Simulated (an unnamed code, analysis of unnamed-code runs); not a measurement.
# The vacancy V_Al in AlAs (F-43m) at charge 0, part 2 of 2

How does the lattice of AlAs (F-43m) respond to V_Al at charge 0, and which states lie at the filling edge? The model is a cell of 64 host atoms with 1 Al taken out.

unnamed code; plane-wave PAW DFT, PBE; relaxation and single points of a defect supercell.

So far: Starting point; Relaxing the atoms, PBE.

### Step 3. Single point on the relaxed structure

Level of this step: plane-wave PAW DFT, PBE; single point of a neutral defect supercell on the structure relaxed with PBE (unnamed code).

The relaxed structure is kept and the sampling changed to a 2×2×2 shifted mesh. This run also reports how far each state near the gap is spread, and the spin density at the nuclei.

The sampling is now a 2×2×2 shifted mesh.

File q0_M3.point/input.yaml:

```yaml
crystal:
  checkpoint: "../q0_M3.relax_smeared.run"
  host: checkpoint
basis:
  ecutwfc: 420
  xc_grid: 2
hamiltonian:
  xc: pbe
kpoints:
  mp_grid: { grid: [2, 2, 2], shift: [0.5, 0.5, 0.5] }
magnetization:
  spin_polarized: true
  initial_magnetization: 3
  spin_locking: { lock_magnetization: hard }
scf:
  occupations: { method: fermi_dirac, width: 0.01 }
  max_iter: 60
output:
  forces: true
  eigenvalues: true
  charged_corrections:
    epsilon: 9.5
    static_epsilon: 11.56
    defect_position: [0.5, 0.5, 0.5]
  eigenstates: { localisation: true }
  populations: true
  efg: {}
  band_densities: [{ bands: [v1, v1] }, { bands: [c1, c1] }]
  write_density: true
  write_potential: true
  volumetric_format: npy
checkpoint:
  read: "../q0_M3.relax_smeared.run"
  write: "../q0_M3.point.run"
  compress: false
  write_wavefunctions: false
  write_every: 100000
```

Started as:

```sh
> dft run input.yaml --threads 4 --pin off --max-ram 14131MiB --backend cpu --events-out ev --progress --plain --runs-dir out
```

Numbers of over 12 decimals in the logs are rounded to 6 here.

Output:

```text
[...]
crystal.checkpoint: the structure is that of <dir>, a `relax` run, at its step 4: its result, under pbe at a charge of 0 e; 63 atoms read, 0 with a starting moment; crystal.structure_sha256 for this input is
[...]
Crystal: 63 atoms, lattice volume = 1503.393 Å³
Basis set: ecut = 420 eV, 29423 PW (Γ), exchange–correlation on 160×160×160 points (8 copies of the dense FFT grid, shifted against one another)
Bands: 351, of which v1, the nominal top of the filled ones, is band 287 counted from 1 (286 counted from 0)
Symmetry: 1 space group operations
[...]
k-points: 4 of 8 (time reversal used)
[...]
Stability of the state it starts from, as read at its close in the collinear treatment: not read negative (Ritz values of 1 − χ₀K, real part plus size of imaginary part, from 1.0 to 1.3, by its mixing steps under no symmetry); [...]
Starting moments: Σ|m| = 3 μB on 63 of 63 sites; this step starts from the density that it was given
[...]
iter 1 solved again at ethr=1.85e-5 eV; its pass at ethr=3.10e-3 eV (dr2=1.06e-1 eV) is discarded
[...]
SCF iter   9: F=-172085.972339 eV  HF=-172085.972339 eV  |F-HF|=5.47e-9  |Δ(HF+E_count)|=   5.95e-8  Δρ=2.47e-7 (↑2.17e-7 ↓2.47e-7)  dr2=4.63e-9  dr2_m=4.64e-11  M=3.000 μB ∫|m|=3.169 μB  ethr=7.17e-12  ⟨swp⟩=7.0  Hψ=12960  notcnv=0
SCF 1 converged in 9 iterations: F = -172085.972339 eV  dr2 = 4.63e-9
[...]
SCF converged after 9 iterations
[...]
Magnetization: 3.0000 μB (288.0000 up, 285.0000 down)
Absolute magnetization: 3.1465 μB (∫|ρ↑−ρ↓|, with the PAW one-centre terms)
[...]
Per-site moments (μB) at R_I (Å): [(0.000284115, 1.022674), (-0.000303041, 1.021416), (-0.000303163, 1.021399), [... 60 left out ...]
Free energy (F): -172085.972339 eV
[...]
Internal energy: -172085.972338 eV  (E = F + TS)
E sigma→0 (E₀):  -172085.972339 eV
Entropy (-TS):   -0.000000 eV (-0.000 meV/atom)
Fermi energy:    5.868601 (↑ 6.824676, ↓ 5.759464) eV
[...]
--- Forces (eV/Å), atoms counted from 1 ---
  atom   1  Al    -0.00034310    -0.00014159    -0.00004966
  atom   2  Al    -0.00375927    -0.00170853     0.00196182
  [... 5 atoms left out ...]
  atom   8  As     0.05344507     0.05314446    -0.05304948
  [... 18 atoms left out ...]
  atom  27  Al    -0.02492797     0.02506810     0.03281467
  [... 3 atoms left out ...]
  atom  31  As     0.05316824    -0.05281433     0.05257297
  [... 10 atoms left out ...]
  atom  42  Al    -0.03375244     0.02580755     0.02573358
  [... 1 atom left out ...]
  atom  44  Al     0.02593212    -0.03395360     0.02547679
  [... 1 atom left out ...]
  atom  46  As    -0.05299243    -0.05356857    -0.05324682
  [... 6 atoms left out ...]
  atom  53  As    -0.05349925     0.05244868     0.05307604
  [... 3 atoms left out ...]
  atom  57  Al     0.03158299     0.02466585    -0.02487280
  atom  58  Al     0.02608990     0.02552947    -0.03210506
  atom  59  Al     0.02519601     0.03325932    -0.02554446
  [... 4 atoms left out ...]
  max |Σ_I F_I| component: 2.47e-6 eV/Å
--- PAW observables at the nuclei: V_zz in 10²¹ V/m², potentials from the cell's mean, atoms counted from 1 ---
  [... 14 lines on atoms farther from the defect left out ...]
  atom   8  As V_zz =   +14.431570   η = 0.0001   by run symmetry: allowed
            electrostatic potential = -4512.615704 V   contact ρ = 235498.635555 e/Å³   contact ρ_s (e/Å³): all electrons +2.181675, valence +1.757031
  [... 36 lines on atoms farther from the defect left out ...]
  atom  27  Al V_zz =    -0.424830   η = 0.9851   by run symmetry: allowed
[...]
atom  31  As V_zz =   +14.441976   η = 0.0001   by run symmetry: allowed
[...]
atom  42  Al V_zz =    -0.426048   η = 0.9768   by run symmetry: allowed
[...]
atom  44  Al V_zz =    -0.426758   η = 0.9748   by run symmetry: allowed
[...]
atom  46  As V_zz =   +14.433963   η = 0.0001   by run symmetry: allowed
[...]
atom  53  As V_zz =   +14.426536   η = 0.0002   by run symmetry: allowed
[...]
atom  57  Al V_zz =    -0.424461   η = 0.9943   by run symmetry: allowed
[...]
atom  58  Al V_zz =    -0.425952   η = 0.9913   by run symmetry: allowed
[...]
atom  59  Al V_zz =    -0.425212   η = 0.9811   by run symmetry: allowed
[...]
--- Band table (eV; the first three rows and the last of 8) ---
[...]
[... further k-points left out ...]
--- Löwdin populations: 63 sites ---
  site symbol       q [e]    m [muB]
     0     Al      2.6091    -0.0006
     1     Al      2.6093    -0.0027
  [... 5 atoms left out ...]
     7     As     15.2438     0.5268
  [... 18 atoms left out ...]
    26     Al      2.6202     0.0049
  [... 3 atoms left out ...]
    30     As     15.2437     0.5272
  [... 10 atoms left out ...]
    41     Al      2.6202     0.0049
  [... 1 atom left out ...]
    43     Al      2.6202     0.0049
  [... 1 atom left out ...]
    45     As     15.2438     0.5269
  [... 6 atoms left out ...]
    52     As     15.2439     0.5266
  [... 3 atoms left out ...]
    56     Al      2.6201     0.0049
    57     Al      2.6201     0.0049
    58     Al      2.6201     0.0049
  [... 4 atoms left out ...]
  spilling = 0.002888 (of n_electrons = 573.000000)
--- Band densities, each state counted as filled ---
  window                                       electrons  max residual (eV)  cut levels
  bands: [v1, v1]                    1.000000 + 1.000000             2.5e-4           8
  bands: [c1, c1]                    1.000000 + 1.000000             2.5e-4           8
```

Wall time 6.9 min (4 threads of Arm Neoverse V1, shared host); peak memory 9.3 GiB; 27 min of CPU time.

Under PBE at a 2×2×2 shifted mesh the largest force component on this structure is 0.05 eV/Å.

From eigenstates.tsv, first k-point; energies on the run's zero. The participation number counts the atoms that a state is spread over, of 63; bands count from 0.

| spin | band | energy (eV) | occupation | participation | largest share on | share |
| --- | --- | --- | --- | --- | --- | --- |
| down | 279 | 5.182 | 1.00 | 16.7 | As46 | 0.13 |
| down | 280 | 5.284 | 1.00 | 39.1 | As22 | 0.06 |
| down | 281 | 5.284 | 1.00 | 39.1 | As13 | 0.07 |
| down | 282 | 5.383 | 1.00 | 46.6 | As16 | 0.03 |
| down | 283 | 5.616 | 1.00 | 44.4 | As61 | 0.04 |
| down | 284 | 5.616 | 1.00 | 44.4 | As60 | 0.04 |
| down | 285 | 5.896 | 0.00 | 4.1 | As8 | 0.48 |
| down | 286 | 6.263 | 0.00 | 6.9 | As53 | 0.32 |
| down | 287 | 6.264 | 0.00 | 6.9 | As31 | 0.32 |
| down | 288 | 7.835 | 0.00 | 57.8 | Al2 | 0.03 |
| down | 289 | 7.835 | 0.00 | 57.8 | Al3 | 0.03 |
| up | 282 | 5.355 | 1.00 | 46.4 | As16 | 0.03 |
| up | 283 | 5.385 | 1.00 | 5.1 | As8 | 0.43 |
| up | 284 | 5.528 | 1.00 | 36.4 | As46 | 0.08 |
| up | 285 | 5.528 | 1.00 | 36.4 | As31 | 0.07 |
| up | 286 | 5.834 | 1.00 | 15.4 | As53 | 0.20 |
| up | 287 | 5.834 | 1.00 | 15.3 | As31 | 0.19 |
| up | 288 | 7.818 | 0.00 | 58.0 | Al2 | 0.03 |
| up | 289 | 7.818 | 0.00 | 58.0 | Al3 | 0.03 |
| up | 290 | 7.824 | 0.00 | 56.2 | Al1 | 0.03 |
| up | 291 | 8.045 | 0.00 | 55.0 | Al57 | 0.03 |
| up | 292 | 8.409 | 0.00 | 56.2 | Al1 | 0.04 |

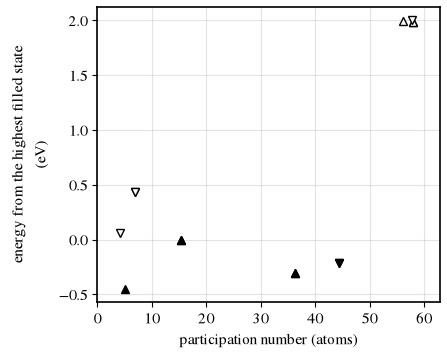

States next to the filling edge at the first k-point: energy against spread. Filled marks are occupied, open marks empty; triangles up and down are the spins.

Under PBE at the first k-point of a 2×2×2 shifted mesh, the highest filled state is spin up, spread over 15 of 63 atoms, and the lowest empty one, 0.06 eV above it, is spin down, spread over 4 of 63 atoms.

Valence electrons by atom (Löwdin), nearest atoms first, with the excess over far atoms of the same element, which can also hold differences between inequivalent host sites (the log counts sites from 0):

| atom | distance from the centre (Å) | electrons | excess |
| --- | --- | --- | --- |
| As46 | 2.46 | 15.244 | -0.085 |
| As31 | 2.46 | 15.244 | -0.085 |
| As53 | 2.47 | 15.244 | -0.085 |
| As8 | 2.47 | 15.244 | -0.085 |
| Al58 | 4.02 | 2.620 | 0.010 |
| Al57 | 4.02 | 2.620 | 0.010 |
| Al59 | 4.02 | 2.620 | 0.010 |
| Al42 | 4.02 | 2.620 | 0.010 |

The largest moments in the atoms' spheres: As31 0.23, As46 0.23, As8 0.23, As53 0.23, As5 0.03, As48 0.03 μB.

Contact couplings A = (2/3) μ0 ge μB gN μN ρs / (2S h), for each element's most abundant magnetic isotope:

| atom | isotope | distance from the centre (Å) | contact spin density (e/Å³) | A (MHz) |
| --- | --- | --- | --- | --- |
| As53 | 75As | 2.47 | 2.18 | 82.8 |
| As8 | 75As | 2.47 | 2.18 | 82.8 |
| As46 | 75As | 2.46 | 2.18 | 82.7 |
| As31 | 75As | 2.46 | 2.18 | 82.7 |
| As32 | 75As | 6.24 | 0.187 | 7.1 |
| As48 | 75As | 6.24 | 0.187 | 7.1 |
| As5 | 75As | 6.24 | 0.187 | 7.1 |
| As29 | 75As | 6.24 | 0.187 | 7.1 |
| As7 | 75As | 6.25 | 0.187 | 7.1 |
| As30 | 75As | 6.24 | 0.187 | 7.1 |

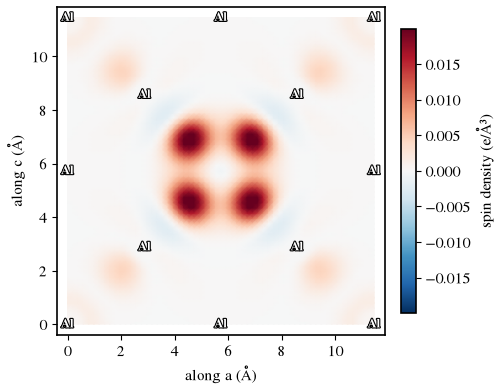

Spin density in the ac plane at fractional y = 0.500, through the centre, with atoms of Al within 0.45 Å of it.

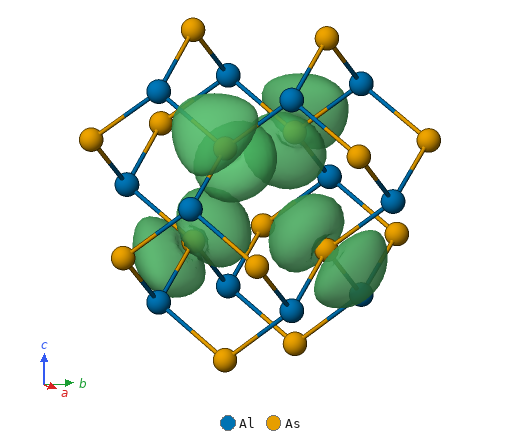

Surfaces of spin density = ±0.018 e/Å³, which hold about 50 % of the integral of its size. The two colours are the two signs. Atoms within 5.5 Å of the centre are drawn.

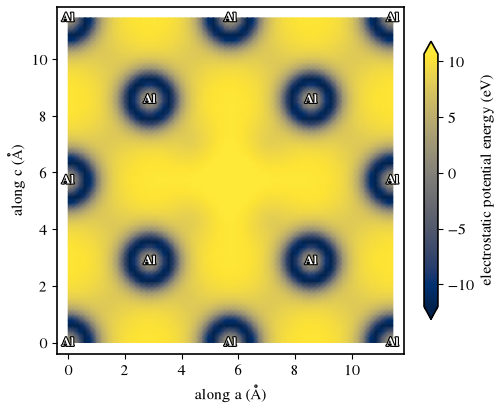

Electrostatic potential energy in the ac plane at fractional y = 0.500, through the centre, with atoms of Al within 0.45 Å of it. With pseudopotentials it is smooth inside the atoms' cores, unlike the true potential.

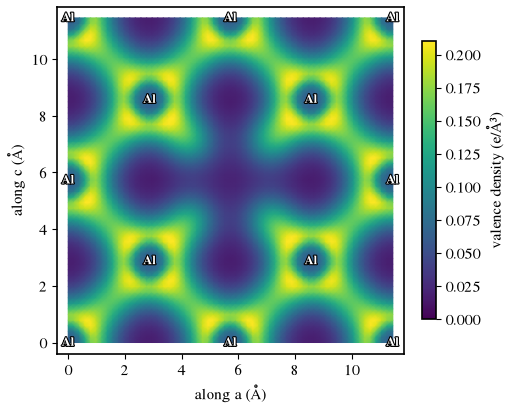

Valence density in the ac plane at fractional y = 0.500, through the centre, with atoms of Al within 0.45 Å of it. It is the smooth field of the valence electrons, not physical close to the nuclei.

### Step 4. A twin run

The first relaxation is repeated from another random start, with a change in its input.

File q0_M3.try0/input.yaml:

```yaml
crystal:
  lattice:
    - [11.45576723, 0.0, 0.0]
    - [0.0, 0.0, -11.45576723]
    - [0.0, 11.45576723, 0.0]
  atoms:
    - { symbol: Al, position: [0.0, 0.0, 0.0] }
    - { symbol: Al, position: [0.0, 0.25, 0.25] }
[... 5 atom lines left out ...]
    - { symbol: As, position: [0.375, 0.375, 0.375] }
[... 3 atom lines left out ...]
    - { symbol: Al, position: [0.25, 0.25, 0.5] }
[... 6 atom lines left out ...]
    - { symbol: Al, position: [0.25, 0.5, 0.25] }
[... 11 atom lines left out ...]
    - { symbol: As, position: [0.375, 0.625, 0.625] }
[... 2 atom lines left out ...]
    - { symbol: Al, position: [0.5, 0.25, 0.25] }
[... 7 atom lines left out ...]
    - { symbol: Al, position: [0.5, 0.25, 0.75] }
[... 1 atom line left out ...]
    - { symbol: Al, position: [0.75, 0.25, 0.5] }
[... 1 atom line left out ...]
    - { symbol: As, position: [0.625, 0.375, 0.625] }
[... 6 atom lines left out ...]
    - { symbol: As, position: [0.625, 0.625, 0.375] }
[... 3 atom lines left out ...]
    - { symbol: Al, position: [0.5, 0.75, 0.75] }
    - { symbol: Al, position: [0.75, 0.5, 0.75] }
    - { symbol: Al, position: [0.75, 0.75, 0.5] }
[... 3 atom lines left out ...]
    - { symbol: As, position: [0.875, 0.875, 0.875] }
  host:
    repeats: [2, 2, 2]
    atoms:
      - { symbol: Al, position: [0.0, 0.0, 0.0] }
      - { symbol: Al, position: [0.0, 0.5, 0.5] }
      # ... 6 more atoms of the perfect host
basis:
  ecutwfc: 420
  xc_grid: 2
hamiltonian:
  xc: pbe
kpoints:
  mp_grid: { grid: [1, 1, 1] }
magnetization:
  spin_polarized: true
  initial_magnetization: 3
  spin_locking: { lock_magnetization: hard }
scf:
  occupations: { method: fermi_dirac, width: 0.01 }
  max_iter: 60
output:
  forces: true
  charged_corrections:
    epsilon: 9.5
    static_epsilon: 11.56
    defect_position: [0.5, 0.5, 0.5]
relax:
  f_tol: 0.01
  max_steps: 40
  random_displacement: { amplitude: 0.2, seed: 4279 }
```

Output:

```text
[...]
Crystal: 63 atoms, lattice volume = 1503.393 Å³
Basis set: ecut = 420 eV, 29423 PW (Γ), exchange–correlation on 160×160×160 points (8 copies of the dense FFT grid, shifted against one another)
Bands: 351, of which v1, the nominal top of the filled ones, is band 287 counted from 1 (286 counted from 0)
Symmetry: 1 space group operations
k-points: 1
[...]
Starting moments: Σ|m| = 3 μB on 63 of 63 sites
[...]
SCF iter   1: F=—  HF=-172078.879166 eV  |F-HF|=—  |Δ(HF+E_count)|=         —  Δρ=2.01e-2 (↑2.01e-2 ↓1.92e-2)  dr2=3.31e1  dr2_m=2.16e-1  M=3.000 μB ∫|m|=3.023 μB  β_m=0.30  ethr=3.10e-3  ⟨swp⟩=6.0  Hψ=2688  notcnv=0  defer=54
[...]
SCF iter  10: F=-172071.170131 eV  HF=-172071.170130 eV  |F-HF|=1.24e-6  |Δ(HF+E_count)|=   4.72e-6  Δρ=3.81e-6 (↑3.57e-6 ↓3.81e-6)  dr2=1.13e-6  dr2_m=7.38e-9  M=3.000 μB ∫|m|=3.188 μB  ethr=4.36e-10  ⟨swp⟩=3.5  Hψ=1857  notcnv=0
SCF 1 converged in 10 iterations: F = -172071.170131 eV  dr2 = 1.13e-6
[...]
relax step   1: F+E_penalty+E_count = -172071.17013146 eV  Δ(F+E_penalty+E_count) = +0.000e0 eV  max|allowed force component| = 3.862e0 eV/Å  Δτ_max = 0.0000 Å  (10 SCF iters, dr2 threshold 2.50e-6 eV, accepted)
[...]
relax step   2: F+E_penalty+E_count = -172081.12019422 eV  Δ(F+E_penalty+E_count) = -9.950e0 eV  max|allowed force component| = 1.348e0 eV/Å  Δτ_max = 0.1947 Å  (7 SCF iters, dr2 threshold 1.00e-4 eV, accepted)
[...]
relax step   5: F+E_penalty+E_count = -172082.72117621 eV  Δ(F+E_penalty+E_count) = -2.817e-3 eV  max|allowed force component| = 6.773e-3 eV/Å  Δτ_max = 0.0219 Å  (7 SCF iters, dr2 threshold 1.46e-7 eV, accepted)
[...]
relax step   6: F+E_penalty+E_count = -172082.72117621 eV  Δ(F+E_penalty+E_count) = -3.434e-9 eV  max|allowed force component| = 6.773e-3 eV/Å  Δτ_max = 0.0000 Å  (2 SCF iters, accepted)
NSCF: frozen V_eff on 1 k-points
[...]
SCF converged after 2 iterations
Magnetization: 3.0000 μB (288.0000 up, 285.0000 down)
Absolute magnetization: 3.1780 μB (∫|ρ↑−ρ↓|, with the PAW one-centre terms)
[...]
Per-site moments (μB) at R_I (Å): [(0.000679775, 1.022600), (-0.000266167, 1.021390), (-0.000265043, 1.021342), [... 60 left out ...]
Free energy (F): -172082.721176 eV
[...]
Internal energy: -172082.721176 eV  (E = F + TS)
E sigma→0 (E₀):  -172082.721176 eV
Fermi energy:    6.182005 (↑ 6.706508, ↓ 6.052090) eV
[...]
--- Forces (eV/Å), atoms counted from 1 ---
  atom   1  Al    -0.00021194     0.00007624    -0.00016550
  atom   2  Al     0.00000022     0.00000177    -0.00008637
  [... 5 atoms left out ...]
  atom   8  As    -0.00318501    -0.00300609     0.00331673
  [... 3 atoms left out ...]
  atom  12  Al    -0.00011984     0.00347256     0.00037632
  [... 6 atoms left out ...]
  atom  19  Al    -0.00049194    -0.00050355    -0.00385066
  [... 7 atoms left out ...]
  atom  27  Al    -0.00013162    -0.00033487     0.00463730
  atom  28  Al    -0.00094973    -0.00488630    -0.00090647
  [... 2 atoms left out ...]
  atom  31  As    -0.00385138     0.00340074    -0.00304377
  [... 12 atoms left out ...]
  atom  44  Al     0.00080082    -0.00314299     0.00047082
  [... 1 atom left out ...]
  atom  46  As     0.00202905     0.00244335     0.00221421
  [... 3 atoms left out ...]
  atom  50  Al    -0.00586046    -0.00179631    -0.00135429
  [... 2 atoms left out ...]
  atom  53  As     0.00390474    -0.00346734    -0.00438872
[...]
max |Σ_I F_I| component: 5.38e-6 eV/Å
--- Band table (eV) ---
[...]
--- Relaxed structure (6 steps of the walk, 6 accepted, 0 SCFs on fresh bases) ---
  F+E_penalty+E_count = -172082.72117621 eV   max|allowed force component| = 6.773e-3 eV/Å
  atoms:
    - { symbol: Al, position: [-0.000268, -0.001007, -0.000198] }
    - { symbol: Al, position: [-0.000424, 0.249200, 0.249992] }
[...]
- { symbol: As, position: [0.375392, 0.374634, 0.375449] }
[...]
- { symbol: Al, position: [0.251172, 0.250444, 0.499781] }
[...]
- { symbol: Al, position: [0.251201, 0.498961, 0.251248] }
[...]
- { symbol: Al, position: [0.251155, 0.499055, 0.748360] }
    - { symbol: Al, position: [0.251207, 0.747530, 0.499869] }
[...]
- { symbol: As, position: [0.375422, 0.623275, 0.624107] }
    [... 12 atoms left out ...]
    - { symbol: Al, position: [0.748309, 0.250420, 0.499813] }
    [... 1 atom left out ...]
    - { symbol: As, position: [0.624160, 0.374561, 0.624228] }
    [... 3 atoms left out ...]
    - { symbol: Al, position: [0.499827, 0.747502, 0.251322] }
    [... 2 atoms left out ...]
    - { symbol: As, position: [0.623932, 0.623175, 0.375593] }
    [... 10 atoms left out ...]
```

Elapsed: 2.2 min, on 4 threads; peak memory 2.8 GiB; 8.6 min of CPU time.

The change under test: another random start. Keys that steer the run, such as step limits, occupations and the start, can differ too, as the input shows.

Step by step:

| step | energy less that of the first step (eV) | largest force component (eV/Å) |
| --- | --- | --- |
| 1 | 0.0000 | 3.8624 |
| 2 | -9.9501 | 1.3482 |
| 3 | -11.4906 | 0.1498 |
| 4 | -11.5482 | 0.0483 |
| 5 | -11.5510 | 0.0068 |
| 6 | -11.5510 | 0.0068 |

The atoms that moved most (Å, from the sites as typed, ahead of the random displacement, the mean shift of all atoms taken out):

| atom | dx | dy | dz | length |
| --- | --- | --- | --- | --- |
| Al50 | 0.001 | 0.017 | 0.017 | 0.024 |
| Al51 | -0.017 | 0.017 | -0.001 | 0.024 |
| Al59 | -0.017 | -0.001 | 0.017 | 0.024 |
| Al57 | -0.001 | -0.017 | 0.017 | 0.024 |
| Al28 | 0.017 | 0.001 | 0.017 | 0.024 |
| Al19 | 0.017 | 0.017 | 0.000 | 0.024 |
| Al12 | 0.016 | 0.000 | -0.017 | 0.023 |
| Al27 | 0.016 | -0.017 | -0.001 | 0.023 |

With the change (another random start) the relaxation ends 0.000 eV above the first, level with it.

### Step 5. Summary of results

```yaml
charge: 0
total_moment: 3.00 μB, locked in the input
energy_gained_in_the_first_finished_relaxation_of_this_state_as_set_up: 0.79 eV, from the randomly displaced start
largest_displacement_from_the_ideal_sites: 0.02 Å
atoms_nearest_to_the_centre: As 2.46, As 2.46, As 2.47, As 2.47, Al 4.02, Al 4.02, Al 4.02, Al 4.02, Al 4.02, Al 4.03, Al 4.03, Al 4.03, Al 4.03, Al 4.03 Å
highest_filled_state_at_the_first_k_point: spin up, spread over 15 of 63 atoms
lowest_empty_state_at_the_first_k_point: 0.06 eV above it, spin down, spread over 4 of 63 atoms
largest_contact_hyperfine_coupling: 83 MHz (75As, As53)
```

At charge 0 the cell relaxes by 0.79 eV from its start (a figure that depends in part on that start) in its first finished relaxation; after the last one (PBE) atoms stand up to 0.02 Å from the ideal sites; at the first k-point the highest filled state is spread over 15 of 63 atoms and the lowest empty one lies 0.06 eV above it. place-levels (PBE) holds charge 0 at 3 μB, and puts (0/−1) at 0.26 eV above the valence top, with a gap of 1.50 eV. The energy fell by 0.790 eV from the randomly displaced start; against the sites as typed, Al50 ends farthest off, by 0.02 Å, once the mean shift is taken out. With the change (another random start) the relaxation ends 0.000 eV above the first, level with it. Limits: PBE makes the gap too small and tends to spread out bound carriers.

[Logs are printed without paths, hosts, clocks, repeated set-up lines and the standing remarks that a program may print on its own settings, such as how far it seeks lower states.]

[Hosts, paths, dates, database ids (printed as entryN), source tags and the programs' standing remarks are cut or masked in the printed files.]

[A defect's name tells the site on which it was built; relaxed atoms can leave that site.]

[For some hosts the program warned that the k-mesh of the response run may be too coarse for force constants and the static dielectric constant; such warnings are not shown here.]
